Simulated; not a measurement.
Single-point calculation, with input and output: C3H2S

- system: C3H2S
- method: RKS r2SCAN-D4/def2-TZVPP

The geometry comes from this level: PBE0-D4/def2-TZVP.

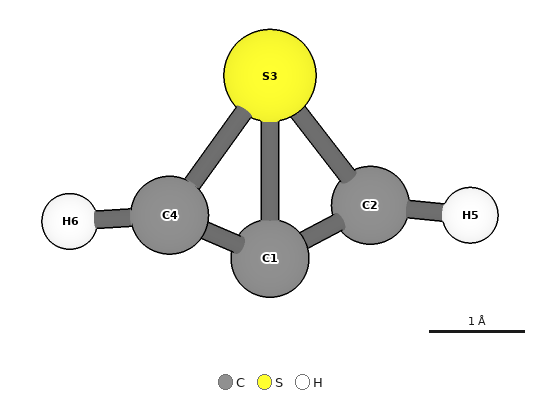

**Figure 1.** The input geometry (ball-and-stick view, seen at a tilt; atoms are numbered from 1 in the order of the input). Bond lengths as drawn: C–C 1.32 Å, C–H 1.08 Å and C–S 1.88 to 1.93 Å.

## Input file
```yaml
crystal:
  periodic: [false, false, false]
  atoms:
    - {symbol: C, position_ang: [-0.542019, -0.135588, -0.295415]}
    - {symbol: C, position_ang: [0.518438, -0.352962, -1.054828]}
    - {symbol: S, position_ang: [1.114221, 0.278750, 0.607220]}
    - {symbol: C, position_ang: [-0.731304, 0.299754, 0.938735]}
    - {symbol: H, position_ang: [0.888350, -1.265344, -1.497353]}
    - {symbol: H, position_ang: [-1.247688, 1.175389, 1.301641]}
basis:
  gaussian: {orbitals: def2-TZVPP}
hamiltonian: {xc: r2scan, dispersion: d4}
```

Run as:
```bash
dft run in.yaml --threads 2 --pin off --events-out ev --progress --plain --max-ram 4352MiB
```

## What the program printed
```
Functional definition: r2SCAN
  name "r2SCAN"
  cite "Furness, Kaplan, Ning, Perdew & Sun, J. Phys. Chem. Lett. 11, 8208 (2020) doi:10.1021/acs.jpclett.0c02405"
  cite "Furness, Kaplan, Ning, Perdew & Sun, J. Phys. Chem. Lett. 11, 9248 (2020) doi:10.1021/acs.jpclett.0c03077"
  parent r2scan
  parameter k0 = 0.174
  parameter k1 = 0.065
  parameter a1 = 4.9479
  exchange = r2scan_x(k0 = k0, k1 = k1, a1 = a1)
  correlation = r2scan_c
942 factors; their error is unknown
mean field evaluation 1: about -13963.1306 eV, gradient 6.1e1 eV
mean field evaluation 2: about -13939.9742 eV, gradient 1.1e2 eV
mean field evaluation 4: about -13971.8051 eV, gradient 1.4e1 eV
mean field evaluation 8: about -13972.3171 eV, gradient 2.1e-1 eV
mean field evaluation 16: about -13972.3021 eV, gradient 1.8e-4 eV
mean field -13972.30211782 eV, -513.4726320633 hartree, gradient 3.5e-5 eV, S^2 0.000000; 0 other end points of the search recorded, 0 dependent functions left out
reference -13972.30212705 eV, -513.4726324024 hartree; 18, 18 occupied and 145, 145 virtual orbitals, 942 factors
Total energy: -13972.33159011 eV, -513.4737151500 hartree
```

## Summary

| quantity | value |
| --- | --- |
| outcome | converged |
| total energy | −13972.3316 eV |
| mean-field energy | −13972.3021 eV |
| dispersion energy | −0.0295 eV |
| SCF solution under orbital rotations | stable |
| hardware | 2 threads of Arm Neoverse V2, 108 GiB of memory available, shared host |
| wall time | 3.4 s (CPU time 6.2 s) |
| peak memory | 0.18 GiB |
